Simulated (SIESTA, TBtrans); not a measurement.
# Transport through point contact of two Au(111) tips, apexes (Au and Au) 2.95 Å apart as built, 3 x 3 cell (relaxed at zero bias, lead layers held), part 3 of 3

The experiment to be met: in break junctions of the monovalent metals, Au among them, the last plateau before tunnelling lies close to 1 G0 and is taken as a one-atom contact (Quantum properties of atomic-sized conductors (review, 2002), arXiv cond-mat/0208239). Which level of theory is enough for the transmission of point contact of two Au(111) tips, apexes (Au and Au) 2.95 Å apart as built, 3 x 3 cell (relaxed at zero bias, lead layers held)? The current runs along the third cell vector; the first and last atoms are layers of the leads.

SIESTA 5.4.2 and TBtrans 5.4.2; PBE, numerical atomic orbitals (SZP), PseudoDojo norm-conserving files converted to PSML; other levels are named step by step (the session's first sound run).

So far, transmission at the Fermi level: step 5 (T(E) at 0 V, case PBE, SZP, periodic) 0.613; step 7 (case basis SZ) 0.161. Also open channels of the lead: step 5 7.69.

## 9. T(E) at 0 V, case functional LDA

This step: LDA, numerical atomic orbitals (SZP), PseudoDojo norm-conserving files converted to PSML; Hamiltonian of the periodic cell between leads' self-energies (TBtrans 5.4.2).

Input file TBT.fdf:

```
TS.Voltage 0 eV
TBT.HS DEV.TSHS
%block TBT.k
  4 0 0 0.0
  0 4 0 0.0
  0 0 1 0.0
%endblock TBT.k
%block TBT.Contour.line
  from -0.62 eV to 0.62 eV
  delta 0.04 eV
  method mid-rule
%endblock TBT.Contour.line
TBT.T.Bulk true
TBT.DOS.Gf true
TBT.T.Eig 5
TBT.Elecs.Eta 0.0001 eV
%include DEV.fdf
```

Run with:

```
$ OMP_NUM_THREADS=1 mpirun -n 8 tbtrans TBT.fdf > lda.tbt0.out
```

Output:

```text
[set-up: chosen lines alone; mixer, timer, moment and ruler lines and repeats of a warning are left out throughout]
                           *  WELCOME TO TBtrans  *
reinit: Reading from file TBT.fdf
reinit: System Label: DEV
tbt: Number of transport k-points = 10
tbt: Electronic temperature (reference)             =  300.0000 K
tbt: No applied bias
tbt:           >> Electrodes <<
tbt: >> Left
tbt:   Chemical shift                               =    0.000000 eV
tbt:   Electronic temperature                       =  300.000000 K
[...]
tbt:   Electronic temperature                       =  300.000000 K
tbt:   Electrode self-energy imaginary Eta          =  0.1000E-03 eV
ts:              >> TBtrans contour <<
 Left principal cell is perfect!
 Right principal cell is perfect!
Region (17): [A]-device
  [ 28 -- 44 ]
  [ 1 -- 27 ]
  [ 28 -- 31 ]
  [ 45 -- 71 ]
  [ 33 -- 44 ]
Region (3): [TRI] device region
tbt: [memory] sum of electrode and sparse: 26.832 MB
tbt: Estimated file size of DEV.TBT.nc: 1.111 MB
[...]
Currents (ensure entire Fermi function window):
Left -> Right, V [V] / I [A]:  0.00000     V /  0.00000     A
Left -> Right, V [V] / P [W]:  0.00000     V /  0.00000     W
```

Elapsed: 4.7 min, on 8 MPI ranks of Arm Neoverse N1, shared host; peak memory 0.77 GiB.

One spin. Transmission against energy, zero at the Fermi level:

| energy (eV) | transmission |
| --- | --- |
| -0.600 | 0.347 |
| -0.520 | 0.387 |
| -0.440 | 0.383 |
| -0.400 | 0.385 |
| -0.320 | 0.411 |
| -0.240 | 0.450 |
| -0.160 | 0.497 |
| -0.120 | 0.524 |
| -0.040 | 0.590 |
| 0.000 | 0.635 |
| 0.040 | 0.677 |
| 0.120 | 0.501 |
| 0.160 | 0.433 |
| 0.240 | 0.418 |
| 0.320 | 0.431 |
| 0.400 | 0.448 |
| 0.440 | 0.458 |
| 0.520 | 0.478 |
| 0.600 | 0.499 |

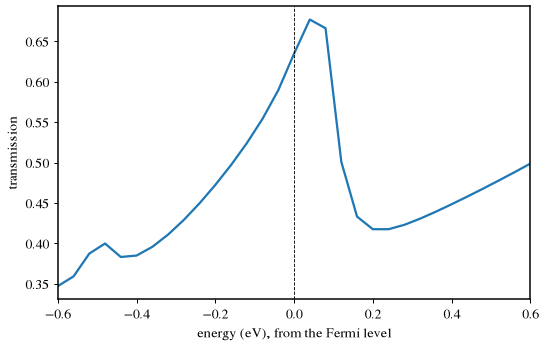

Transmission, plotted against energy.

The conductance is 0.624 G0, 1.8 % over that of the case PBE, SZP, periodic. At the Fermi level one eigenchannel carries it, with T = 0.63 (means over the transverse mesh).

## 10. The ladder of levels

This step: transmission of one junction over levels of basis, functional and code, with cost (SIESTA post-processed).

The levels are set side by side. They share one geometry, unless a row names other leads, so they differ by the settings that each row names.

Times from shared hosts. Ladder, by row:

| level | program | T at E_F, sum over listed spins | conductance (G0) | r.m.s. of T(E) from the first row | core-minutes, all zero-bias steps |
| --- | --- | --- | --- | --- | --- |
| PBE, SZP, periodic | TBtrans | 0.6128 | 0.6129 | 0 | 62.49 |
| basis SZ | TBtrans | 0.1609 | 0.1608 | 0.3195 | 29.13 |
| functional LDA | TBtrans | 0.6348 | 0.6242 | 0.02002 | 63.62 |

1e-10 stands for smaller values and for energies where a level's lead has no channel. The transmission by energy, zero at the Fermi level:

| energy (eV) | PBE, SZP, periodic | basis SZ | functional LDA |
| --- | --- | --- | --- |
| -0.600 | 0.352 | 0.175 | 0.347 |
| -0.520 | 0.365 | 0.174 | 0.387 |
| -0.400 | 0.389 | 0.173 | 0.385 |
| -0.320 | 0.407 | 0.172 | 0.411 |
| -0.240 | 0.444 | 0.169 | 0.450 |
| -0.120 | 0.514 | 0.165 | 0.524 |
| -0.040 | 0.574 | 0.162 | 0.590 |
| 0.000 | 0.613 | 0.161 | 0.635 |
| 0.040 | 0.665 | 0.159 | 0.677 |
| 0.080 | 0.695 | 0.158 | 0.666 |
| 0.120 | 0.590 | 0.156 | 0.501 |
| 0.240 | 0.416 | 0.151 | 0.418 |
| 0.320 | 0.425 | 0.148 | 0.431 |
| 0.400 | 0.441 | 0.144 | 0.448 |
| 0.520 | 0.470 | 0.139 | 0.478 |
| 0.600 | 0.491 | 0.136 | 0.499 |

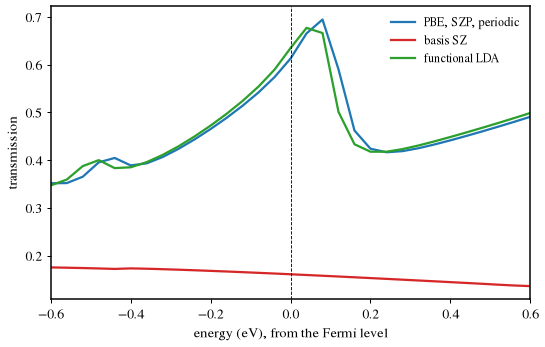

Transmission, plotted against energy.

## 11. Results

| Item | Value |
| --- | --- |
| conductance, PBE, SZP, periodic | 0.613 G₀ |
| conductance, basis SZ | 0.161 G₀ |
| conductance, functional LDA | 0.624 G₀ |
| largest force component left on a free atom in the relaxation shown, at its settings | 0.0554 eV/Å |

What this shows: The conductance is 0.613 G0 by PBE, SZP, periodic and spans 0.161 (basis SZ) to 0.624 G0 (functional LDA) over the 3 levels of the ladder counted here; side tests aren't counted. So the choice decides the result. Against the experiment, the case PBE, SZP, periodic gives 0.613 G0, which is lower; 0 of the 3 cases fall between 0.9 and 1.05 G0. A histogram averages over many geometries, of which this is one. Among rungs that give a conductance the cost spans 29 to 64 core-minutes on shared hosts, where costs within about 30 % count as alike and the number of cycles enters too; among the ladder's rungs the cheapest within 10 % of the conductance by PBE, SZP, periodic is PBE, SZP, periodic or functional LDA, a match at the Fermi level that need not hold over the whole curve. The lower face lies in the electrode layer itself, so the junction's own Hamiltonian is kept there and the leads enter by their self-energies alone. In the case functional LDA T(E) doesn't run one way near the Fermi level; it lies from 0.55 to 0.68 within 0.08 eV. The transverse mesh and the energy step were not refined, so the conductance is not shown to be converged. After the relaxation the apexes stand 3.80 Å apart. Spin-orbit coupling is left out. Of the session's 11 records, 2 are not shown: repeated electrode runs and relaxations, cycles of the same form as earlier ones, some side tests of settings, or summaries that rest on unsound runs.

[Logs are printed without paths, hosts, clocks, repeated set-up lines and the standing remarks that a program may print on its own settings, such as how far it seeks lower states.]

[Hosts, paths, dates, database ids (printed as entryN), source tags and the programs' standing remarks are cut or masked in the printed files.]

[The hand estimate by Mott's formula is printed only where it lies within 25 % of the full integral.]
